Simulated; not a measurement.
# Work function of Ta(111): what the settings cost and change

How far do cutoff, k-mesh and smearing move the work function of Ta(111)?

Main program and level: unnamed code; plane-wave DFT, PBE, built-in PAW.

The experiments to compare with:

“Anisotropic work function of elemental crystals” (2019, arxiv:1902.07811) quotes from earlier work for Ta (clean (111) face, a compiled value): work function (clean (111) face, a compiled value) 3.5 eV.

### 1. The starting structure

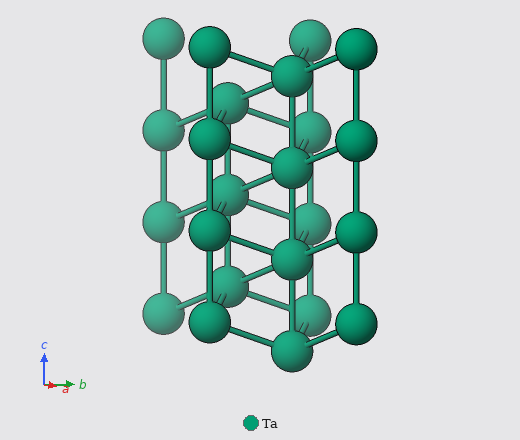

Start, viewed from the side, with the c axis up; tantalum teal. Some periodic images of atoms are drawn too.

The cell holds 11 atoms: 11 Ta. Cell: a = 4.681 Å, b = 4.681 Å, c = 27.555 Å, α = 90.0°, β = 90.0°, γ = 60.0°. Vacuum lies along c.

### 2. Run, setting cutoff 200 eV

A work function rests on the faint tail of the density, so the SCF threshold is tight. The cutoff is raised first; then mesh and smearing are varied at the default cutoff.

Input file input.yaml:

```yaml
crystal:
  lattice:
    - [4.6810468915, 0.0, 0.0]
    - [2.3405234457, 4.0539055243, 0.0]
    - [0.0, 0.0, 27.5551469551]
  atoms:
    - { symbol: Ta, position: [0.6666666667, 0.6666666667, 0.3266177464] }
    - { symbol: Ta, position: [0.0, 0.0, 0.3612941971] }
    - { symbol: Ta, position: [0.3333333333, 0.3333333333, 0.3959706478] }
    - { symbol: Ta, position: [0.6666666667, 0.6666666667, 0.4306470986] }
    - { symbol: Ta, position: [0.0, 0.0, 0.4653235493] }
    - { symbol: Ta, position: [0.3333333333, 0.3333333333, 0.5] }
    - { symbol: Ta, position: [0.6666666667, 0.6666666667, 0.5346764507] }
    - { symbol: Ta, position: [0.0, 0.0, 0.5693529014] }
    - { symbol: Ta, position: [0.3333333333, 0.3333333333, 0.6040293522] }
    - { symbol: Ta, position: [0.6666666667, 0.6666666667, 0.6387058029] }
    - { symbol: Ta, position: [0.0, 0.0, 0.6733822536] }
kpoints:
  mp_grid: { grid: [10, 10, 1] }
hamiltonian:
  xc: pbe
scf:
  occupations: { method: fermi_dirac, width: 0.1 }
  convergence: { dr2_threshold: 1.0e-09 }
efield:
  axis: 3
  dipole_correction: true
  ramp_position: 0.97
  ramp_width: 0.06
basis:
  ecutwfc: "200 eV"
output:
  write_potential: true
  write_density: true
  volumetric_format: npy
  elf: true
```

The run is started by

```
dft run input.yaml --threads 2 --pin off --max-ram 3072MiB --backend cpu --events-out ev --progress --plain --runs-dir out
```

Numbers of over 12 decimals in the logs are rounded to 6 here.

What it wrote:

```text
Warning: basis.ecutwfc = 200 eV is below the records' recommended 420 eV, and the density's cutoff is lower with it unless basis.ecutrho_ratio is high enough to keep the records' density cutoff: compare with a run at a higher cutoff
Engine: dft, aarch64-unknown-linux-gnu
Pseudopotentials: kind: paw
Pseudopotential: Ta, paw, valence charge 13, recommended cutoff 420 eV (normal), Ta.paw
Functional definition: PBE
  parameter kappa = 0.804
  parameter beta = 0.066725
  exchange = pbe_x(kappa = kappa, mu = beta*pi^2/3)
  correlation = pbe_c(beta = beta)
Crystal: 11 atoms, lattice volume = 522.901 Å³
Basis set: ecut = 200 eV, 3447 PW (Γ)
Bands: 86, of which v1, the nominal top of the filled ones, is band 72 counted from 1 (71 counted from 0)
Symmetry: 6 space group operations
k-points: 14 of 100 (time reversal used)
Non-local potential: Ta, projectors of the file, l = 0: 3, l = 1: 2, l = 2: 2, l = 3: 1
PAW form: soft (Blöchl's): semilocal exchange-correlation on the pseudo side does not see the compensation charge
PAW one-centre angular grid: Ta, 590 points (default); XC on 64 Gauss nodes
Initial density: superposition of atomic densities (neutral atoms: chi_scale 0, normalization atom), corrected by the library's trained network
Initial wavefunctions: pseudopotential atomic-orbital guess
Functional: x = pbe(κ = 0.804, μ = 0.219515), c = pbe(β = 0.066725)
SCF iter   1: F=—  HF=-109234.214760 eV  |F-HF|=—  |Δ(HF+E_count)|=         —  Δρ=1.99e-2  dr2=1.66e0  ethr=1.77e-3  p=0.000 e·Å  D=6.57e-14 V/Å  ΔV_dip=-0.00 eV  dr2_dipole=1.56e-7  V_vac-E_F(+/−)=3.82/3.82 eV  ⟨swp⟩=9.4  Hψ=5356  notcnv=0
efield: sawtooth ramp at fractional position 0.9700 (set: `efield.ramp_position`, or a place that a band, a saddle search or an elastic batch's reference lends), width 0.0600; the density the first Hamiltonian is built on has a dipole p = 0.000 e·Å; the dipole correction subtracts the counter field D = 6.57e-14 V/Å, which shifts the + side's vacuum level by -0.00 eV against the − side's; the planar-averaged density in the ramp window peaks in size at 1.8e-5 e/Å³
preconditioner: auto → LDOS  [metal: Δε(μ)=0.022 eV  Ē_g=3.519 eV  σ=0.100 eV  W_gap=0.05  n_scr=96 (ndim 8)  ℏωp=12.0 eV  f_vac=0.530  D(μ)=14.74/eV (n_scr^D=108)  β→1.0]
SCF iter   2: F=—  HF=-109233.849379 eV  |F-HF|=—  |Δ(HF+E_count)|=   3.65e-1  Δρ=4.84e-3  dr2=1.32e-1  ethr=1.16e-3  p=-0.000 e·Å  D=-1.10e-6 V/Å  ΔV_dip=0.00 eV  dr2_dipole=1.30e-7  V_vac-E_F(+/−)=3.66/3.66 eV  ⟨swp⟩=2.1  Hψ=2587  notcnv=0
SCF iter   3: F=—  HF=-109233.798166 eV  |F-HF|=—  |Δ(HF+E_count)|=   5.12e-2  Δρ=6.24e-4  dr2=4.34e-3  ethr=9.21e-5  p=0.000 e·Å  D=2.56e-7 V/Å  ΔV_dip=-0.00 eV  dr2_dipole=3.52e-8  V_vac-E_F(+/−)=3.61/3.61 eV  ⟨swp⟩=2.2  Hψ=2447  notcnv=0
SCF iter   4: F=—  HF=-109233.797832 eV  |F-HF|=—  |Δ(HF+E_count)|=   3.34e-4  Δρ=2.30e-4  dr2=5.04e-4  ethr=3.03e-6  p=0.000 e·Å  D=1.02e-7 V/Å  ΔV_dip=-0.00 eV  dr2_dipole=2.46e-8  V_vac-E_F(+/−)=3.58/3.58 eV  ⟨swp⟩=2.9  Hψ=2107  notcnv=0
SCF iter   5: F=—  HF=-109233.797883 eV  |F-HF|=—  |Δ(HF+E_count)|=   5.12e-5  Δρ=6.70e-5  dr2=6.12e-5  ethr=3.52e-7  p=-0.000 e·Å  D=-2.85e-7 V/Å  ΔV_dip=0.00 eV  dr2_dipole=1.57e-10  V_vac-E_F(+/−)=3.57/3.58 eV  ⟨swp⟩=2.0  Hψ=1896  notcnv=0
SCF iter   6: F=—  HF=-109233.797919 eV  |F-HF|=—  |Δ(HF+E_count)|=   3.57e-5  Δρ=2.77e-5  dr2=9.15e-6  ethr=4.28e-8  p=-0.000 e·Å  D=-1.07e-7 V/Å  ΔV_dip=0.00 eV  dr2_dipole=1.56e-9  V_vac-E_F(+/−)=3.57/3.57 eV  ⟨swp⟩=2.1  Hψ=1616  notcnv=0
SCF iter   7: F=—  HF=-109233.797832 eV  |F-HF|=—  |Δ(HF+E_count)|=   8.64e-5  Δρ=6.37e-6  dr2=6.98e-7  ethr=6.40e-9  p=-0.000 e·Å  D=-6.98e-8 V/Å  ΔV_dip=0.00 eV  dr2_dipole=2.70e-12  V_vac-E_F(+/−)=3.56/3.56 eV  ⟨swp⟩=2.0  Hψ=1631  notcnv=0
SCF iter   8: F=—  HF=-109233.797833 eV  |F-HF|=—  |Δ(HF+E_count)|=   1.34e-7  Δρ=2.25e-6  dr2=5.50e-8  ethr=4.88e-10  p=-0.000 e·Å  D=-5.31e-8 V/Å  ΔV_dip=0.00 eV  dr2_dipole=6.46e-11  V_vac-E_F(+/−)=3.56/3.56 eV  ⟨swp⟩=2.1  Hψ=1729  notcnv=0
SCF iter   9: F=—  HF=-109233.797833 eV  |F-HF|=—  |Δ(HF+E_count)|=   2.30e-8  Δρ=7.66e-7  dr2=9.98e-9  ethr=3.85e-11  p=-0.000 e·Å  D=-3.08e-8 V/Å  ΔV_dip=0.00 eV  dr2_dipole=5.44e-14  V_vac-E_F(+/−)=3.56/3.56 eV  ⟨swp⟩=2.2  Hψ=2171  notcnv=0
SCF iter  10: F=-109233.797833 eV  HF=-109233.797833 eV  |F-HF|=5.82e-11  |Δ(HF+E_count)|=  5.53e-10  Δρ=2.73e-7  dr2=6.66e-10  ethr=1.00e-12  p=-0.000 e·Å  D=-1.37e-8 V/Å  ΔV_dip=0.00 eV  dr2_dipole=1.88e-13  V_vac-E_F(+/−)=3.56/3.56 eV  ⟨swp⟩=6.4  Hψ=3608  notcnv=0
WARN: efield: at this solve's end the planar-averaged density reaches 1.98e-5 e/Å³ inside the ramp window [0.9337, 0.0663] (bound 1e-5 e/Å³); by the running means of the window's planes the mean density over a ramp is at most 1.21e-5 e/Å³, which is held to the bound (the quickstart, § The vacuum guard, A window that rings); the window's nearer edge stands 7.17 Å from this solve's nearest atom along the axis. Its work [...]
SCF 1 converged in 10 iterations: F = -109233.797833 eV  dr2 = 6.66e-10
  greatest PAW one-centre occupation: 1.012 electrons in one spin orbital (limit 2), on the Ta atom at site 5 (counted from 0), in its partial waves of l = 1
WARN: The output density's exchange-correlation potential varies sharply where the density is thin. Do not read a vacuum level from v_tot or v_xc, or from such a field of the output density. On a cell that repeats whose density bears no net charge and no dipole along the vacuum's axis use v_es (v_loc + v_h of the components); under efield.dipole_correction with no amplitude use v_es + v_field, which holds any externa [...]
SCF converged after 10 iterations
Free energy (F): -109233.797833 eV
Harris-Foulkes:  -109233.797833 eV  (|F-HF|=5.82e-11)
Internal energy: -109233.291954 eV  (E = F + TS)
E sigma→0 (E₀):  -109233.544893 eV
Entropy (-TS):   -0.505878 eV (-45.989 meV/atom)
Fermi energy:    5.012025 eV
Dipole field:    D = 0.000000 V/Å  (p = 0.000001 e·Å, saw-weighted, corrected)
Work function:   Φ+ = 3.5609 eV   Φ− = 3.5614 eV
Levels:          The Fermi level and band energies are counted from a zero that moves with the ramp; work functions are not
Vacuum region:   at the solve's end the planar-averaged density reaches 1.98e-5 e/Å³ inside the ramp window [0.9337, 0.0663] (bound 1e-5 e/Å³); by the running means of the window's planes the mean density over a ramp is at most 1.21e-5 e/Å³, which is held to the bound (the quickstart, § The vacuum guard, A window that rings)
--- Per-component energies (eV) ---
  E_band       = -3137.132631
  E_kinetic    = 3970.319167
  E_local      = -176838.490456  (includes V_loc(G=0)·N_el)
  E_nonlocal   = 164.552760
  E_hartree    = 86510.782918
  E_xc         = -2378.261208
  E_vxc        = -2215.285779  (∫ρ·V_xc dr)
  E_paw        = -92359.560015  (= ΣΔE_a)
  E_vpaw       = -1239.827745  (= ΣTr[D̂ρ^β])
  E_aug_tail   = 0.041263  (compensation charges beyond the density's cutoff)
  E_efield     = 0.000000  (sawtooth field / dipole correction)
  E_vefield    = 0.000000  (∫n·V_field dr)
  E_ewald      = 71697.323618
  E_smearing   = -0.505878  (= −TS)
  E_closure    = -0.000000  (closes the sum)
  Σ components = -109233.797833   (vs F -109233.797833, Δ=0.00e0)
--- Band table (eV; the first three rows and the last of 14) ---
  k-point 0: bands = [... 68 lower, 4.3923, 4.6072, 4.6072, 4.8734, 4.8734, 5.0255, 5.2000, 5.3594, ... 10 higher]
  k-point 1: bands = [... 68 lower, 4.4811, 4.6919, 4.7173, 4.9268, 4.9707, 5.1512, 5.2752, 5.3885, ... 10 higher]
  k-point 2: bands = [... 68 lower, 4.7899, 4.8241, 4.8468, 5.1027, 5.1823, 5.3433, 5.4165, 5.4642, ... 10 higher]
  k-point 13: bands = [... 68 lower, 4.5932, 4.6908, 4.7561, 4.8869, 4.9003, 4.9961, 5.1172, 5.2810, ... 10 higher]
```

Run time: 64 s. Hardware: 2 threads of Arm Neoverse N1, shared host; peak memory 0.55 GiB; 68 s of CPU time.

Reading the cycles: dr2 is the Hartree energy of the density residual (eV), the measure of convergence; HF is the Harris–Foulkes estimate of the energy, which meets the free energy F at convergence.

Numbers from this step:

- energy at zero smearing: -109233.5449 eV
- work function, upper face: 3.561 eV

Running mean over 0.9555 Å of the planar mean; the ramp of the sawtooth is left out. Electron's electrostatic potential energy less the Fermi level against z:

```
z (Å)  electron's electrostatic potential energy less the Fermi level (eV)
    4                                                                 3.55
    6                                                                 3.49
    8                                                                0.478
   10                                                                -10.1
   12                                                                -10.1
   14                                                                -10.1
   16                                                                -10.1
   18                                                                -9.81
   20                                                                 2.38
   22                                                                 3.52
   24                                                                 3.55
```

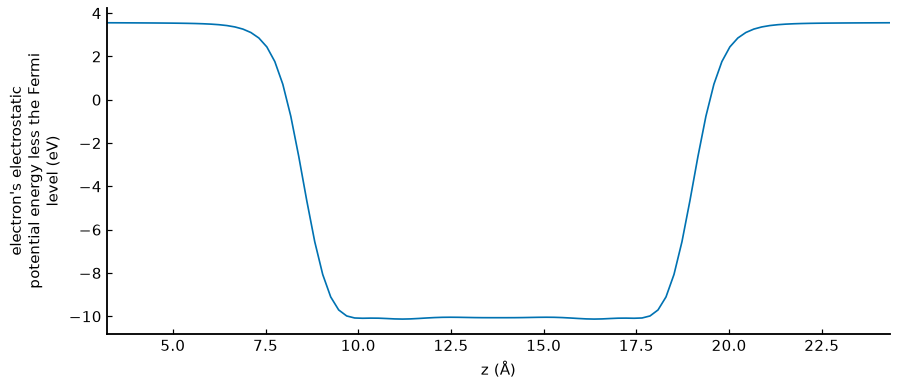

Electron's electrostatic potential energy less the Fermi level against z.

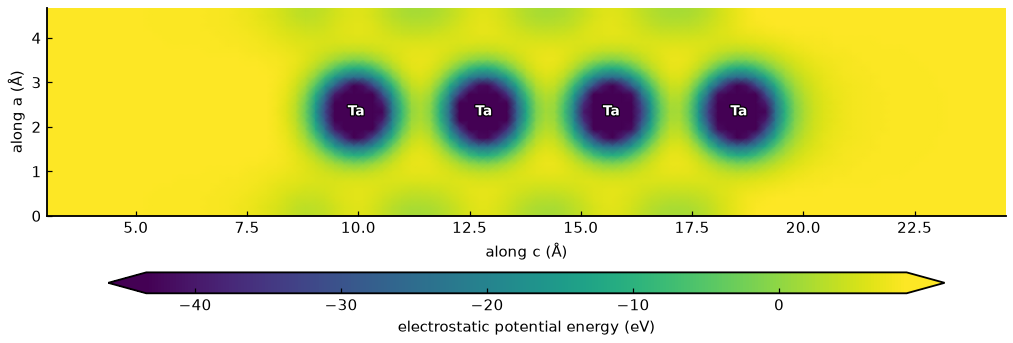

Electrostatic potential energy in the ca plane at fractional y = 0.000, with atoms of Ta within 0.2 Å of it. With pseudopotentials it is smooth inside the atoms' cores, unlike the true potential. The map starts off the cell's origin, so that atoms lie inside it. The far vacuum is left out of the map.

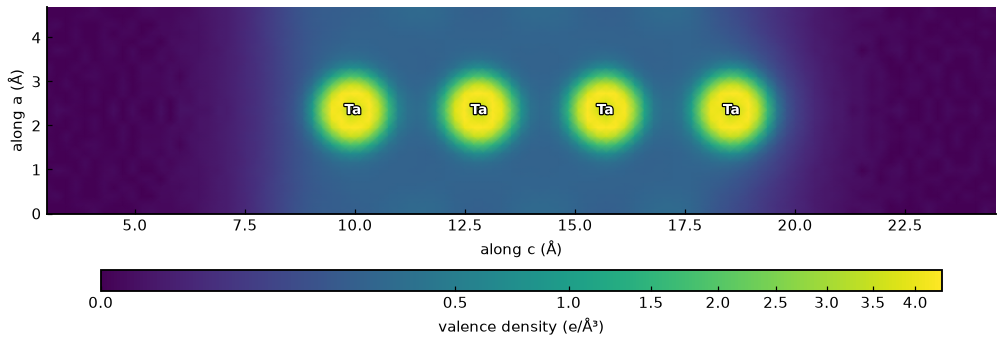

Valence density in the ca plane at fractional y = 0.000, with atoms of Ta within 0.2 Å of it. It is the smooth field of the valence electrons, not physical close to the nuclei. The map starts off the cell's origin, so that atoms lie inside it. The colour scale is stretched toward low values. The far vacuum is left out of the map.

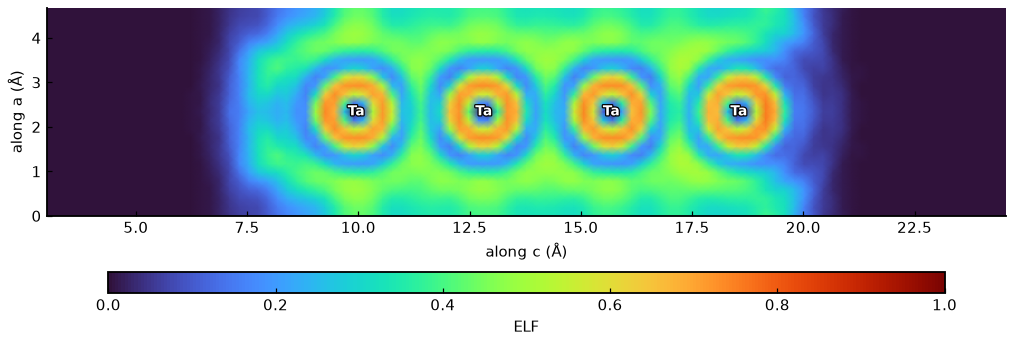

ELF in the ca plane at fractional y = 0.000, with atoms of Ta within 0.2 Å of it. It is the smooth field of the valence electrons, not physical close to the nuclei. The map starts off the cell's origin, so that atoms lie inside it. The far vacuum is left out of the map.

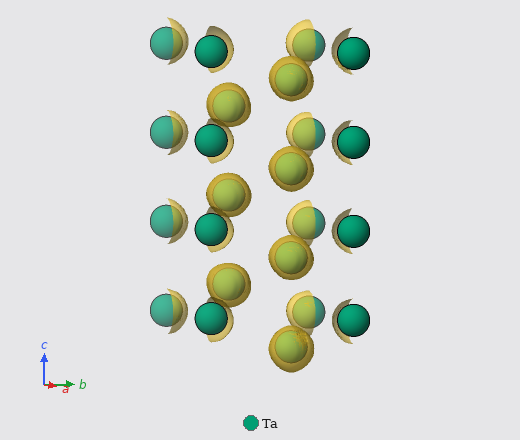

Surface of ELF = 0.68.

The work function is 3.561 eV.

### 3. Slab

Changes to input.yaml since step 2:

```diff
@@ -30,3 +30,3 @@
 basis:
-  ecutwfc: "200 eV"
+  ecutwfc: "300 eV"
 output:
@@ -35,2 +35 @@
   volumetric_format: npy
-  elf: true
```

What it wrote:

```text
[...]
Crystal: 11 atoms, lattice volume = 522.901 Å³
Basis set: ecut = 300 eV, 6257 PW (Γ)
Bands: 86, of which v1, the nominal top of the filled ones, is band 72 counted from 1 (71 counted from 0)
Symmetry: 6 space group operations
k-points: 14 of 100 (time reversal used)
[...]
k-point 0: bands = [... 68 lower, 4.3925, 4.6025, 4.6025, 4.9039, 4.9039, 5.0316, 5.2173, 5.4600, ... 10 higher]
  k-point 1: bands = [... 68 lower, 4.4884, 4.6833, 4.7097, 4.9400, 4.9868, 5.1420, 5.2804, 5.4418, ... 10 higher]
  k-point 2: bands = [... 68 lower, 4.7892, 4.7973, 4.8631, 5.1209, 5.1443, 5.3439, 5.4121, 5.4413, ... 10 higher]
  k-point 13: bands = [... 68 lower, 4.6084, 4.7052, 4.7588, 4.8880, 4.9028, 4.9859, 5.1217, 5.2710, ... 10 higher]
[key lines of the parts left out:]
SCF converged after 10 iterations
Free energy (F): -109247.628737 eV
Fermi energy:    5.013512 eV
Dipole field:    D = 0.000000 V/Å  (p = 0.000001 e·Å, saw-weighted, corrected)
Work function:   Φ+ = 3.4995 eV   Φ− = 3.4995 eV
```

Elapsed: 95 s, on 2 threads; peak memory 0.79 GiB.

The work function is 3.500 eV, -0.061 eV from the run “cutoff 200 eV”, at 1.8 times its CPU time.

### 4. Slab

Changes to input.yaml since step 3:

```diff
@@ -30,3 +30,3 @@
 basis:
-  ecutwfc: "300 eV"
+  ecutwfc: "420 eV"
 output:
```

What it wrote:

```text
[...]
Crystal: 11 atoms, lattice volume = 522.901 Å³
Basis set: ecut = 420 eV, 10215 PW (Γ)
Bands: 86, of which v1, the nominal top of the filled ones, is band 72 counted from 1 (71 counted from 0)
Symmetry: 6 space group operations
k-points: 14 of 100 (time reversal used)
[...]
k-point 0: bands = [... 68 lower, 4.3920, 4.6015, 4.6015, 4.9037, 4.9037, 5.0305, 5.2163, 5.4603, ... 10 higher]
  k-point 1: bands = [... 68 lower, 4.4879, 4.6823, 4.7085, 4.9395, 4.9865, 5.1407, 5.2794, 5.4421, ... 10 higher]
  k-point 2: bands = [... 68 lower, 4.7880, 4.7956, 4.8622, 5.1205, 5.1427, 5.3427, 5.4123, 5.4401, ... 10 higher]
  k-point 13: bands = [... 68 lower, 4.6074, 4.7044, 4.7578, 4.8868, 4.9016, 4.9841, 5.1206, 5.2694, ... 10 higher]
[key lines of the parts left out:]
SCF converged after 10 iterations
Free energy (F): -109247.755567 eV
Fermi energy:    5.012447 eV
Dipole field:    D = -0.000002 V/Å  (p = -0.000006 e·Å, saw-weighted, corrected)
Work function:   Φ+ = 3.5000 eV   Φ− = 3.4999 eV
```

Elapsed: 2.3 min, on 2 threads; peak memory 1.1 GiB.

The work function is 3.500 eV, -0.061 eV from the run “cutoff 200 eV”, at 3.0 times its CPU time.

### 5. Slab

Changes to input.yaml since step 4:

```diff
@@ -30,3 +30,3 @@
 basis:
-  ecutwfc: "420 eV"
+  ecutwfc: "600 eV"
 output:
```

What it wrote:

```text
[...]
Crystal: 11 atoms, lattice volume = 522.901 Å³
Basis set: ecut = 600 eV, 17523 PW (Γ)
Bands: 86, of which v1, the nominal top of the filled ones, is band 72 counted from 1 (71 counted from 0)
Symmetry: 6 space group operations
k-points: 14 of 100 (time reversal used)
[...]
k-point 0: bands = [... 68 lower, 4.3922, 4.6018, 4.6018, 4.9040, 4.9040, 5.0310, 5.2168, 5.4606, ... 10 higher]
  k-point 1: bands = [... 68 lower, 4.4882, 4.6826, 4.7088, 4.9398, 4.9868, 5.1411, 5.2798, 5.4425, ... 10 higher]
  k-point 2: bands = [... 68 lower, 4.7883, 4.7958, 4.8625, 5.1208, 5.1429, 5.3431, 5.4126, 5.4405, ... 10 higher]
  k-point 13: bands = [... 68 lower, 4.6076, 4.7046, 4.7580, 4.8871, 4.9018, 4.9843, 5.1208, 5.2696, ... 10 higher]
[key lines of the parts left out:]
SCF converged after 9 iterations
Free energy (F): -109247.763818 eV
Fermi energy:    5.012712 eV
Dipole field:    D = 0.000001 V/Å  (p = 0.000003 e·Å, saw-weighted, corrected)
Work function:   Φ+ = 3.4993 eV   Φ− = 3.4994 eV
```

Wall time 4.4 min (2 threads); peak memory 1.8 GiB.

The work function is 3.499 eV, -0.001 eV from the run “cutoff 420 eV”, at 1.7 times its CPU time.

### 6. Run

Changes to input.yaml since step 5:

```diff
@@ -18,3 +18,3 @@
 kpoints:
-  mp_grid: { grid: [10, 10, 1] }
+  mp_grid: { grid: [2, 2, 1] }
 hamiltonian:
@@ -29,4 +29,2 @@
   ramp_width: 0.06
-basis:
-  ecutwfc: "600 eV"
 output:
```

What it wrote:

```text
[...]
Crystal: 11 atoms, lattice volume = 522.901 Å³
Basis set: ecut = 420 eV, 10215 PW (Γ)
Bands: 86, of which v1, the nominal top of the filled ones, is band 72 counted from 1 (71 counted from 0)
Symmetry: 6 space group operations
k-points: 2 of 4
[...]
Fermi energy:    4.926190 eV
Dipole field:    D = 0.000001 V/Å  (p = 0.000003 e·Å, saw-weighted, corrected)
Work function:   Φ+ = 3.6000 eV   Φ− = 3.6000 eV
[...]
--- Band table (eV) ---
  k-point 0: bands = [... 68 lower, 4.4235, 4.6270, 4.6270, 4.9228, 4.9228, 5.0356, 5.1811, 5.4142, ... 10 higher]
  k-point 1: bands = [... 68 lower, 4.4956, 4.5592, 4.8057, 4.9984, 5.0995, 5.2216, 5.5476, 5.7193, ... 10 higher]
[key lines of the parts left out:]
SCF converged after 12 iterations
Free energy (F): -109249.284003 eV
```

The job ended after 19 s (2 threads; peak memory 0.71 GiB; 18 s of CPU time).

The work function is 3.600 eV, +0.100 eV from the run “cutoff 420 eV”, at 0.087 times its CPU time.

### 7. Slab

Changes to input.yaml since step 6:

```diff
@@ -18,3 +18,3 @@
 kpoints:
-  mp_grid: { grid: [2, 2, 1] }
+  mp_grid: { grid: [3, 3, 1] }
 hamiltonian:
```

What it wrote:

```text
[...]
Crystal: 11 atoms, lattice volume = 522.901 Å³
Basis set: ecut = 420 eV, 10215 PW (Γ)
Bands: 86, of which v1, the nominal top of the filled ones, is band 72 counted from 1 (71 counted from 0)
Symmetry: 6 space group operations
k-points: 3 of 9 (time reversal used)
[...]
Work function:   Φ+ = 3.5495 eV   Φ− = 3.5495 eV
[...]
--- Band table (eV) ---
  k-point 0: bands = [... 68 lower, 4.3554, 4.5672, 4.5672, 4.8666, 4.8666, 5.0151, 5.1888, 5.4109, ... 10 higher]
  k-point 1: bands = [... 68 lower, 4.7847, 4.7915, 5.0106, 5.1897, 5.3133, 5.4544, 5.5485, 5.5847, ... 10 higher]
  k-point 2: bands = [... 68 lower, 4.6342, 4.6473, 4.6473, 4.8643, 4.8643, 5.0135, 5.0225, 5.1102, ... 10 higher]
[key lines of the parts left out:]
SCF converged after 10 iterations
Free energy (F): -109247.647868 eV
Fermi energy:    5.000351 eV
Dipole field:    D = 0.000001 V/Å  (p = 0.000002 e·Å, saw-weighted, corrected)
```

The job ended after 40 s (2 threads; peak memory 0.76 GiB).

The work function is 3.549 eV, +0.049 eV from the run “cutoff 420 eV”, at 0.20 times its CPU time.

[end of part 1 of 2]

[Logs are printed without paths, hosts, clocks, repeated set-up lines and the standing remarks that a program may print on its own settings, such as how far it seeks lower states.]

[Hosts, paths, dates, database ids (printed as entryN), source tags and the programs' standing remarks are cut or masked in the printed files.]

[Maps of the electrostatic potential energy from the program leave out the sawtooth potential of an applied field or a dipole correction, so their vacuum need not be flat; planar profiles and work functions include it.]
